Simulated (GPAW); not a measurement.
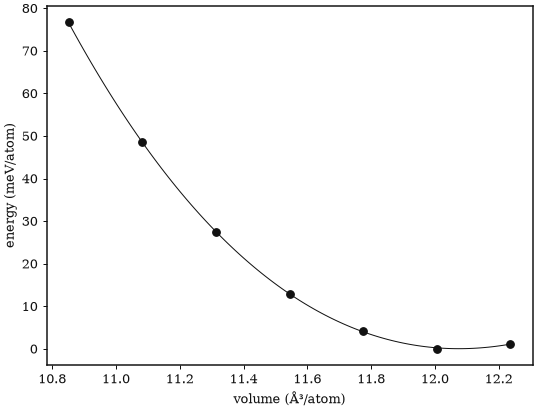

The picture above shows the energy against volume for LiLa₂VO₆, space group Fm-3m (No. 225).

Starting cell:
```cif
data_structure
_symmetry_space_group_name_H-M 'P 1'
_symmetry_Int_Tables_number 1
_cell_length_a 5.4654
_cell_length_b 5.4654
_cell_length_c 5.4654
_cell_angle_alpha 60.000
_cell_angle_beta 60.000
_cell_angle_gamma 60.000
_cell_volume 115.44
loop_
_atom_site_label
_atom_site_type_symbol
_atom_site_fract_x
_atom_site_fract_y
_atom_site_fract_z
_atom_site_occupancy
La1 La 0.75000 0.75000 0.75000 1
La2 La 0.25000 0.25000 0.25000 1
V1 V 0.00000 0.00000 0.00000 1
O1 O 0.24310 0.75690 0.75690 1
O2 O 0.75690 0.24310 0.24310 1
O3 O 0.75690 0.24310 0.75690 1
O4 O 0.24310 0.75690 0.24310 1
O5 O 0.75690 0.75690 0.24310 1
O6 O 0.24310 0.24310 0.75690 1
Li1 Li 0.50000 0.50000 0.50000 1
```

Computed with GPAW 26.7.0: PAW DFT in plane waves, on a grid or in atomic orbitals, collinear spins; energies at scaled volumes of the given cell, shape and fractions fixed, counted from the fit's minimum, third-order Birch-Murnaghan fit. Level: vdW-DF2, collinear spin.

- k mesh: 4×4×4
- occupations: Fermi–Dirac
- smearing width: 0.05 eV
- potentials: GPAW PAW data sets (gpaw data 1.2.1)
- wave cutoff: 800 eV
- program settings: basis pw

Give the fitted equation-of-state parameters.

A third-order Birch–Murnaghan fit gives V0 = 12.07 Å³/atom, B0 = 163 GPa and B′ = 4.5.

Keep in mind: coarse k mesh; compensation charges of f shells cut short; shape and atomic fractions are frozen while scaling, which makes layered, chain and framework solids too stiff.

Timing: the vdW-DF2 equation of state behind this (10 atoms in its input) needed 29 min of wall time on one thread of Arm Neoverse V1. The host was shared with other jobs, which can slow a run.
